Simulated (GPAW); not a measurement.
# Core-hole calculation of the O K edge in CoBiO3 (P4mm), part 3 of 4

Aim: the near-edge shape at the O K edge of CoBiO3 (P4mm), and what the core hole does to it.

GPAW 26.7.0; X-ray absorption from dipole matrix elements to empty bands, plane-wave PAW LDA+U.

So far. Step 4 (Spectrum without a core hole, O atom 7): Main maxima below 24 eV (height): 1.2 eV (1.72), 4.0 eV (2.69), 12.6 eV (1.48) and 19.2 eV (1.02). 

### Step 6. Spectrum with FCH, O atom 5

The holes are 5.3 Å apart. In GPAW the data set carries the hole's charge, so charge=0 means a charged cell and charge=-1 a neutral one. The excited electron is left out and a uniform background balances the charge. After the field has converged, empty bands are computed with the density fixed and the dipole matrix elements are summed.

Contents of xas.py:

```python
import numpy as np
from ase import Atoms
from ase.parallel import parprint, paropen
from gpaw import GPAW, PW, FermiDirac, Mixer, MixerDif, setup_paths
from gpaw.test import gen
setup_paths.insert(0, '.')
gen('O', name='fch1s', xcname='LDA', corehole=(1, 0, 1), write_xml=True)
from gpaw.mpi import world
world.barrier()

atoms = Atoms('Bi2Co2O6',
    cell=[[-3.72444395, -3.72444395, 0],
     [-3.72444395, 3.72444395, 0],
     [0, -3.72444395, -4.02083227]],
    scaled_positions=[[0.02547767, 0.97452233, 0.94904467],
     [0.52547766, 0.47452233, 0.94904467],
     [0.81140328, 0.68859672, 0.37719344],
     [0.31140328, 0.18859672, 0.37719344],
     [0.09804243, 0.90195757, 0.30391513],
     [0.59804243, 0.40195757, 0.30391513],
     [0.58128616, 0.91871384, 0.83742769],
     [0.08128616, 0.41871384, 0.83742769],
     [0.09804243, 0.40195757, 0.30391513],
     [0.59804243, 0.90195757, 0.30391513]],
    magmoms=[0.0, 0.0, 3.0, -3.0, 0.0, 0.0, 0.0, 0.0, 0.0, 0.0],
    pbc=True)
atoms.calc = calc = GPAW(legacy_gpaw=True, mode=PW(500, force_complex_dtype=True), xc='LDA', setups={'Co': ':d,5', 4: 'fch1s'},
    kpts={'size': (3, 3, 3), 'gamma': True}, occupations=FermiDirac(0.02),
    charge=0, mixer=MixerDif(0.05, 8, 50), maxiter=150,
    convergence={'density': 0.0001, 'eigenstates': 1e-6}, txt='scf.txt')
energy = atoms.get_potential_energy() + calc.get_reference_energy()
ef = calc.get_fermi_level()
out = dict(energy=energy, fermi=ef, forces=atoms.get_forces().tolist(), magmoms=atoms.get_magnetic_moments().tolist())
parprint(f'all-electron energy {energy:.4f} eV, Fermi level {ef:.4f} eV')
ev = np.array([[calc.get_eigenvalues(k, s) for k in range(len(calc.get_ibz_k_points()))] for s in range(calc.get_number_of_spins())])
out['homo'], out['lumo'], out['counts'] = ev[ev < ef].max(), ev[ev > ef].min(), sorted(set((ev < ef).sum((0, 2)).tolist()))
out['filled'] = (ev[:, 0] < ef).sum(1).tolist()

from ase.units import Ha
from gpaw.xas import dipole_matrix_elements
nb = int(calc.get_number_of_electrons() / 2) + 79
top, nb = nb, nb + 8 + nb // 12
nscf = calc.fixed_density(kpts={'size': (4, 4, 4), 'gamma': True}, nbands=nb,
    convergence={'bands': top, 'eigenstates': 5e-3}, maxiter=60, txt='nscf.txt')
cell = atoms.cell.array
ops = [cell.T @ U.T @ np.linalg.inv(cell.T) for U in nscf.wfs.kd.symmetry.op_scc]
filled = [42, 42]  # bands filled in the ground state, by spin
E = np.arange(-6, 34, 0.1)
fwhm = np.interp(E, [4, 25], [0.9, 3.5])
Y, X, zero, highest = 0, 0, 1e9, 1e9
for spin in range(nscf.get_number_of_spins()):
    wfs = nscf.wfs
    mine = wfs.bd.get_slice()  # this rank's bands
    A = dipole_matrix_elements(wfs.setups[4])
    eps = np.zeros((wfs.kd.nibzkpts, nb))
    d = np.zeros((3, A.shape[1], wfs.kd.nibzkpts, nb), complex)
    for kpt in wfs.kpt_u:
        if kpt.s == spin and 4 in kpt.P_ani:
            eps[kpt.k, mine] = kpt.eps_n * Ha
            d[:, :, kpt.k, mine] = (kpt.weight * wfs.nspins / 2) ** 0.5 * np.inner(A, kpt.P_ani[4])
    world.sum(eps)
    world.sum(d)
    T = np.einsum('amkn,bmkn->abkn', d, d.conj()).real
    T = sum(np.einsum('ai,ijkn,bj->abkn', R, T, R) for R in ops) / len(ops)
    empty = np.ones_like(eps, bool) & (np.arange(nb) >= filled[spin])
    zero, highest = min(zero, eps[empty].min()), min(highest, eps[:, top - 1].min())
    lines = [(eps, T, empty)] if spin == 0 else lines + [(eps, T, empty)]
for eps, T, empty in lines:
    f = np.einsum('aakn->akn', T).reshape(3, -1)
    x = eps.ravel() - zero
    w = np.interp(x, E, fwhm) / 2.35482
    g = np.exp(-0.5 * ((E[:, None] - x) / w) ** 2) / (w * (2 * np.pi) ** 0.5)
    Y = Y + (f * empty.ravel()) @ g.T
    X = X + (f * ~empty.ravel()) @ g.T
out.update(E=E.round(2).tolist(), xas=Y.tolist(), xes=X.tolist(), zero=zero, valid=highest - zero, nk=len(eps), nb=nb)
for i in range(0, len(E), 10):
    parprint(f'{E[i]:7.2f}', *(f'{v:10.3e}' for v in Y[:, i]))
import json
with paropen('out.json', 'w') as f:
    json.dump(out, f)
```

Started as:

```sh
OMP_NUM_THREADS=1 mpirun -n 4 gpaw python xas.py
```

Numbers of over 12 decimals in the logs are rounded to 6 here.

The log of the run:

```text
Input parameters:
  convergence: {density: 0.0001,
                eigenstates: 1e-06}
  kpts: {gamma: True,
         size: (3, 3, 3)}
  maxiter: 150
  mixer: {backend: pulay,
          beta: 0.05,
          method: difference,
          nmaxold: 8,
          weight: 50}
  mode: {ecut: 500.0,
         force_complex_dtype: True,
         name: pw}
  occupations: {fixmagmom: False,
                name: fermi-dirac,
                width: 0.02}
  setups: {4: fch1s,
           Co: :d,5}

Initialize ...

[... PAW data sets ...]

Reference energy: -1256370.010442  # eV

Spin-polarized calculation.
Initial magnetic moment: 0.000000

[... convergence settings ...]
Symmetries present (total): 1
  [... symmetry matrices ...]

27 k-points: 3 x 3 x 3 Monkhorst-Pack grid
14 k-points in the irreducible part of the Brillouin zone
       k-points in crystal coordinates                weights
   0:     0.00000000    0.00000000    0.00000000          1/27
   1:     0.00000000    0.00000000    0.33333333          2/27
   2:     0.00000000    0.33333333   -0.33333333          2/27
   3:     0.00000000    0.33333333    0.00000000          2/27
   4:     0.00000000    0.33333333    0.33333333          2/27
   5:     0.33333333   -0.33333333   -0.33333333          2/27
   6:     0.33333333   -0.33333333    0.00000000          2/27
   7:     0.33333333   -0.33333333    0.33333333          2/27
   8:     0.33333333    0.00000000   -0.33333333          2/27
   9:     0.33333333    0.00000000    0.00000000          2/27
          ...
  13:     0.33333333    0.33333333    0.33333333          2/27

Wave functions: Plane wave expansion
  Cutoff energy: 500.000 eV
  Number of coefficients (min, max): 2815, 2854
  Pulay-stress correction: 0.000000 eV/Ang^3 (de/decut=0.000000)
  Using FFTW library
  Wavefunction extrapolation:
    Improved wavefunction reuse through dual PAW basis

Occupation numbers: Fermi-Dirac:
  width: 0.0200  # eV

Eigensolver
   Davidson(niter=2)

Densities:
  Coarse grid: 28*28*30 grid
  Fine grid: 56*56*60 grid
  Total Charge: 1.000000

Density mixing:
  Method: difference
  Backend: pulay
  Linear mixing parameter: 0.05
  old densities: 8
  Width of damping distribution: 1.1
  Damping of long wavelength oscillations: 50

[... Hamiltonian set-up ...]
Number of atoms: 10
Number of atomic orbitals: 60
Number of bands in calculation: 55
Number of valence electrons: 84
Bands to converge: occupied

... initialized

Initializing position-dependent things.

Density initialized from atomic densities
Creating initial wave functions:
  55 bands from LCAO basis set

               O
          O        O
        Co   O   Co

              Bi
        O        O
            Bi

Atomic positions and initial magnetic moments

Positions:
   0 Bi    -3.724444   -0.000000   -3.815949    ( 0.0000,  0.0000,  0.0000)
   1 Bi    -3.724444   -3.724444   -3.815949    ( 0.0000,  0.0000,  0.0000)
   2 Co    -5.586666   -1.862222   -1.516632    ( 0.0000,  0.0000,  3.0000)
   3 Co    -1.862222   -1.862222   -1.516632    ( 0.0000,  0.0000, -3.0000)
   4 O     -3.724444    1.862222   -1.221992    ( 0.0000,  0.0000,  0.0000)
   5 O     -3.724444   -1.862222   -1.221992    ( 0.0000,  0.0000,  0.0000)
   6 O     -5.586666   -1.862222   -3.367156    ( 0.0000,  0.0000,  0.0000)
   7 O     -1.862222   -1.862222   -3.367156    ( 0.0000,  0.0000,  0.0000)
   8 O     -1.862222    0.000000   -1.221992    ( 0.0000,  0.0000,  0.0000)
   9 O     -5.586666    0.000000   -1.221992    ( 0.0000,  0.0000,  0.0000)

Unit cell:
           periodic     x           y           z      points  spacing
  1. axis:    yes   -3.724444   -3.724444    0.000000    28     0.1574
  2. axis:    yes   -3.724444    3.724444    0.000000    28     0.1574
  3. axis:    yes    0.000000   -3.724444   -4.020832    30     0.1340

  Lengths:   5.267159   5.267159   5.480746
[...]
iter:  18  -103.889509c  -5.08  -3.13    -0.0000
[...]
iter:  23  -103.889410c  -5.90  -3.52    -0.0000
iter:  24  -103.889383c  -5.77  -3.56    +0.0000
iter:  25  -103.889381c  -6.16c -3.72    -0.0000
iter:  26  -103.889401c  -5.75  -3.81    +0.0000
iter:  27  -103.889414c  -5.95  -4.10c   +0.0000
iter:  28  -103.889413c  -6.85c -4.12c   +0.0000

Converged after 28 iterations.

Dipole moment: (-0.006279, 9.492330, -11.919986) |e|*Ang

Total magnetic moment: (0.000000, 0.000000, 0.000000)
Local magnetic moments:
   0 Bi ( 0.000000,  0.000000,  0.004473)
   1 Bi ( 0.000000,  0.000000,  0.004473)
   2 Co ( 0.000000,  0.000000,  3.055327)
   3 Co ( 0.000000,  0.000000, -3.041885)
   4 O  ( 0.000000,  0.000000, -0.161015)
   5 O  ( 0.000000,  0.000000,  0.003930)
   6 O  ( 0.000000,  0.000000,  0.115175)
   7 O  ( 0.000000,  0.000000, -0.102645)
   8 O  ( 0.000000,  0.000000,  0.005081)
   9 O  ( 0.000000,  0.000000,  0.005081)

Energy contributions relative to reference atoms: (reference = -1256370.010442)

Kinetic:        +93.487660
Potential:     -101.575266
External:        +0.000000
XC:             -92.789142
Entropy (-ST):   -0.000000
Local:           -3.012664
SIC:             +0.000000
--------------------------
Free energy:   -103.889413
Extrapolated:  -103.889413

Spin contamination: 4.803851 electrons
Showing only first 2 kpts
                      Up                     Down
 Kpt  Band  Eigenvalues  Occupancy  Eigenvalues  Occupancy
  0    40      7.20396    1.00000      7.21176    1.00000
  0    41      7.33226    1.00000      7.34320    1.00000
  0    42      9.51761    0.00000      9.50140    0.00000
  0    43      9.56801    0.00000      9.54789    0.00000

  1    40      6.91467    1.00000      6.90880    1.00000
  1    41      6.96560    1.00000      6.96830    1.00000
  1    42      9.76180    0.00000      9.71546    0.00000
  1    43      9.89109    0.00000      9.87136    0.00000

Fermi level: 8.04677

Gap: 2.012 eV
Transition (v -> c):
  (s=0, k=6, n=41, [0.33, -0.33, 0.00]) -> (s=1, k=0, n=42, [0.00, 0.00, 0.00])
Direct/indirect transitions are different
Direct gap: 2.158 eV
Transition at: (s=1, k=0, n=41, [0.00, 0.00, 0.00])

Forces in eV/Ang:
  0 Bi   -0.00153    1.56509    0.34267
  1 Bi   -0.00153   -1.56505    0.34268
  2 Co    2.23934   -0.00002   -1.24697
  3 Co   -2.02037   -0.00002   -1.23750
  4 O    -0.15110   -0.00052   -0.21496
  5 O    -0.04143   -0.00020    0.77389
  6 O    -0.08542    0.00027   -0.07462
  7 O     0.06134    0.00027   -0.07225
  8 O    -0.00023   -0.02352    0.69737
  9 O    -0.00024    0.02294    0.69737
Scalar-relativistic atomic LDA calculation for O (Oxygen, Z=8)
Core hole in 1s state (1s occupation: 1.0)
300 radial gridpoints.
|------------------------------------------------|
|------------------------------------------------|
[... the atom generator's iteration count ...]

Energy contributions:
-------------------------
Kinetic:      +54.046737
XC:            -5.876031
Potential:   -102.458324
-------------------------
Total:        -54.287618

state      eigenvalue         ekin         rmax
-----------------------------------------------
1s^1.0 :   -21.731873    30.611423        0.127
2s^2.0 :    -1.594915     4.066245        0.801
2p^4.0 :    -1.067100     3.825706        0.682
-----------------------------------------------
(units: Bohr and Hartree)

Generating PAW setup
Kinetic energy of the core from tauc = 30.636371
Cutoffs:
rc(s)=1.300
rc(p)=1.130
rc(d)=1.170
rc(vbar)=1.300
rc(comp)=1.260
rc(nct)=1.300

Kinetic energy of the core states: 30.611423
Charge: 1.0
Core electrons: 1.0
Valence electrons: 6.0
Pseudo-core charge: 0.000198
Shape function alpha=6.299
Pseudo-electron charge 5.280306
state    eigenvalue         norm
--------------------------------
2s(2) :    -1.594915     1.065643
*s    :    -0.594915
2p(4) :    -1.067100     0.787205
*p    :    -0.067100
*d    :     0.000000
--------------------------------

Diagonalizing with gridspacing h=0.050

state   all-electron     PAW
-------------------------------
2s:      -1.594915    -1.596334
2p:      -1.067100    -1.073375
*d:                   -0.060686
*f:                   -0.013559
-------------------------------
all-electron energy -1256473.8999 eV, Fermi level 8.0468 eV
  -6.00  9.434e-62  2.140e-66  5.955e-61
  -5.00  2.198e-45  4.116e-49  1.402e-44
  -4.00  5.765e-32  9.185e-35  3.603e-31
  -3.00  2.101e-21  2.453e-23  1.066e-20
  -2.00  1.887e-13  8.153e-15  5.285e-13
  -1.00  4.733e-08  3.627e-09  1.099e-07
  -0.00  2.383e-05  3.125e-06  6.256e-05
[...]
31.00  7.022e-05  8.462e-05  1.229e-04
  32.00  7.876e-05  1.074e-04  1.258e-04
  33.00  9.231e-05  1.313e-04  1.284e-04
```

Run time: 2.4 min. Hardware: 4 MPI ranks of Intel Xeon Platinum 8488C (Sapphire Rapids), shared host; peak memory 0.55 GiB; 9.7 min of CPU time.

The O K spectrum, O atom 5, full core hole (charged cell) (energy from the lowest empty level; intensity scaled to a mean of 1 over the first 20 eV; polarised curves are means over the symmetry-equivalent atoms):

| E (eV) | isotropic | ε ⊥ c | ε ∥ c |
| --- | --- | --- | --- |
| -2.0 | 0.00 | 0.00 | 0.00 |
| -0.5 | 0.02 | 0.01 | 0.05 |
| 1.0 | 0.70 | 0.67 | 0.75 |
| 2.5 | 2.58 | 2.68 | 2.38 |
| 4.0 | 0.68 | 0.66 | 0.73 |
| 5.5 | 0.02 | 0.02 | 0.03 |
| 7.0 | 0.07 | 0.06 | 0.09 |
| 8.5 | 0.88 | 0.93 | 0.78 |
| 10.0 | 2.02 | 2.29 | 1.48 |
| 11.5 | 1.69 | 1.70 | 1.67 |
| 13.0 | 1.47 | 1.74 | 0.92 |
| 14.5 | 0.71 | 0.72 | 0.70 |
| 16.0 | 0.64 | 0.60 | 0.71 |
| 17.5 | 0.91 | 0.92 | 0.89 |
| 19.0 | 0.93 | 0.95 | 0.90 |
| 20.5 | 0.89 | 0.95 | 0.77 |
| 22.0 | 0.68 | 0.75 | 0.56 |
| 23.5 | 0.48 | 0.46 | 0.51 |
| 25.0 | 0.46 | 0.39 | 0.59 |
| 26.5 | 0.53 | 0.43 | 0.73 |
| 28.0 | 0.64 | 0.49 | 0.94 |
| 29.5 | 0.68 | 0.52 | 1.00 |
| 31.0 | 0.72 | 0.60 | 0.96 |

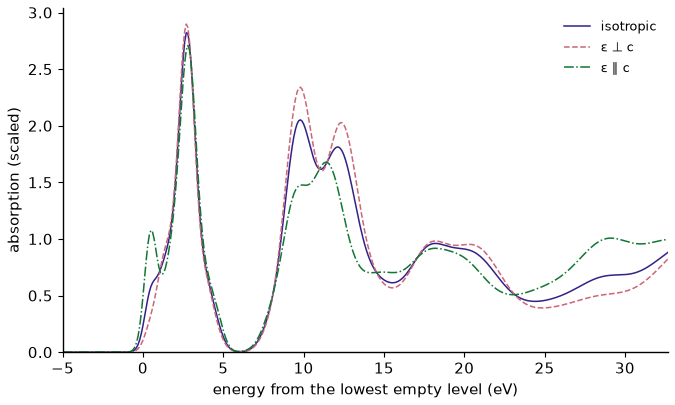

The O K edge, O atom 5, full core hole (charged cell): main maxima at 2.7, 9.8 and 12.1 eV.

Main maxima below 24 eV (height): 2.7 eV (2.82), 9.8 eV (2.05), 12.1 eV (1.81) and 18.2 eV (0.96). 

The hole costs E(hole) − E(ground) = 515.53 eV, and the lowest empty level of the hole cell on the spectrum's mesh lies at 9.28 eV, which puts the zero at 524.81 eV.

### Step 7. Spectrum with FCH, O atom 7

The holes are 5.3 Å apart. The excited electron is left out and a uniform background balances the charge. After the field has converged, empty bands are computed with the density fixed and the dipole matrix elements are summed.

xas.py, as its differences from that of step 6:

```diff
@@ -26,3 +26,3 @@
     pbc=True)
-atoms.calc = calc = GPAW(legacy_gpaw=True, mode=PW(500, force_complex_dtype=True), xc='LDA', setups={'Co': ':d,5', 4: 'fch1s'},
+atoms.calc = calc = GPAW(legacy_gpaw=True, mode=PW(500, force_complex_dtype=True), xc='LDA', setups={'Co': ':d,5', 6: 'fch1s'},
     kpts={'size': (3, 3, 3), 'gamma': True}, occupations=FermiDirac(0.02),
@@ -53,3 +53,3 @@
     mine = wfs.bd.get_slice()  # this rank's bands
-    A = dipole_matrix_elements(wfs.setups[4])
+    A = dipole_matrix_elements(wfs.setups[6])
     eps = np.zeros((wfs.kd.nibzkpts, nb))
@@ -57,5 +57,5 @@
     for kpt in wfs.kpt_u:
-        if kpt.s == spin and 4 in kpt.P_ani:
+        if kpt.s == spin and 6 in kpt.P_ani:
             eps[kpt.k, mine] = kpt.eps_n * Ha
-            d[:, :, kpt.k, mine] = (kpt.weight * wfs.nspins / 2) ** 0.5 * np.inner(A, kpt.P_ani[4])
+            d[:, :, kpt.k, mine] = (kpt.weight * wfs.nspins / 2) ** 0.5 * np.inner(A, kpt.P_ani[6])
     world.sum(eps)
```

The log of the run:

```text
Input parameters:
  convergence: {density: 0.0001,
                eigenstates: 1e-06}
  kpts: {gamma: True,
         size: (3, 3, 3)}
  maxiter: 150
  mixer: {backend: pulay,
          beta: 0.05,
          method: difference,
          nmaxold: 8,
          weight: 50}
  mode: {ecut: 500.0,
         force_complex_dtype: True,
         name: pw}
  occupations: {fixmagmom: False,
                name: fermi-dirac,
                width: 0.02}
  setups: {6: fch1s,
           Co: :d,5}

Initialize ...

[... PAW data sets ...]

Reference energy: -1256370.010442  # eV

[...]
[... 130 further cycles ...]
[...]
iter: 149  -104.862251   -3.33  -2.59    -0.0000
iter: 150  -104.903356   -3.94  -2.48    -0.0000

Did not converge!

Here are some tips:

1) Make sure the geometry and spin-state is physically sound.
2) Use less aggressive density mixing.
3) Solve the eigenvalue problem more accurately at each scf-step.
4) Use a smoother distribution function for the occupation numbers.
5) Try adding more empty states.
6) Use enough k-points.
7) Don't let your structure optimization algorithm take too large steps.
8) Solve the Poisson equation more accurately.
9) Better initial guess for the wave functions.

See details here:

Errorcode: 42
```

It took 2.2 min on 4 MPI ranks; peak memory 0.26 GiB.

The run stopped without converging, so none of its numbers is a property of the system.

The iterations didn't settle within their limit, so this step gives no result.

(Part 3 of 4 ends here.)

[Banner, clock and machine lines of the logs are left out without a mark of their own.]

[Logs are printed without paths, hosts, clocks, repeated set-up lines and the standing remarks that a program may print on its own settings, such as how far it seeks lower states.]

[Hosts, paths, dates, database ids (printed as entryN), source tags and the programs' standing remarks are cut or masked in the printed files.]

[Lists of maxima count a maximum above −3 eV only where it reaches 4 % of the highest in the window and stands out from its surroundings by 2 % of it (1.5 % where it reaches 55 %); shoulders and weaker maxima are passed over, and of the rest the first, up to two pre-edge ones and the few strongest are named.]
